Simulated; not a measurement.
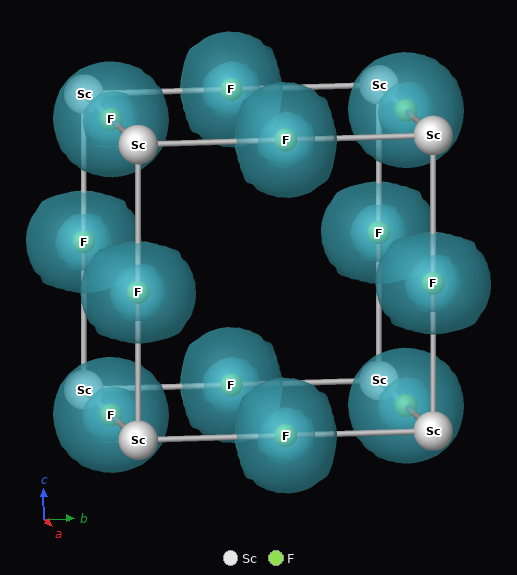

*ScF3. Isosurface of the ELF at 0.75 (cyan), seen slightly off an axis. Core shells and regions of very low density are left out. Sticks mark near contacts.*

Space group Pm-3m.

Method: Kohn-Sham DFT of a periodic cell, PBE, built-in PAW.

In a PAW calculation such maps are meaningful between the atoms, not at the nuclei.

```xyz
4
Lattice="2.8722 -1.6583 -2.3467 0.0000 3.3165 -2.3467 2.8722 1.6583 2.3467" Properties=species:S:1:pos:R:3 pbc="T T T"
Sc    0.0000    0.0000    0.0000
F     0.0000    1.6583   -1.1734
F     1.4361   -0.8291   -1.1734
F     1.4361    0.8291    1.1734
```

Where are the electrons localised?

Answer. The surface consists of three regions wrapped around F (the valence shell of each), counted in one cell of 4 atoms. Regions shared between cells count once. Profiles from the grid: Sc–F (2.03 Å): the ELF peaks at about 0.80 in the valence shell of F, 0.6 Å from its nucleus, and drops to about 0.10 between the two atoms; no localised pair shows between them.

Does the calculation give a band gap?

Answer. It is gapped, with a Kohn–Sham gap of 6.2 eV on the k-point mesh, an upper bound to the gap of this method.

Time and hardware: the PBE cell relaxation behind this (4 atoms in its input) took 42 s of wall time on 2 threads of Intel Xeon at 2.7 GHz, with a peak memory of 0.39 GiB. The command was `dft run input.yaml --threads 2 --pin off --max-ram 5632MiB --backend cpu --events-out ev --progress --plain --runs-dir out`. The host was shared, and the program was a development build.
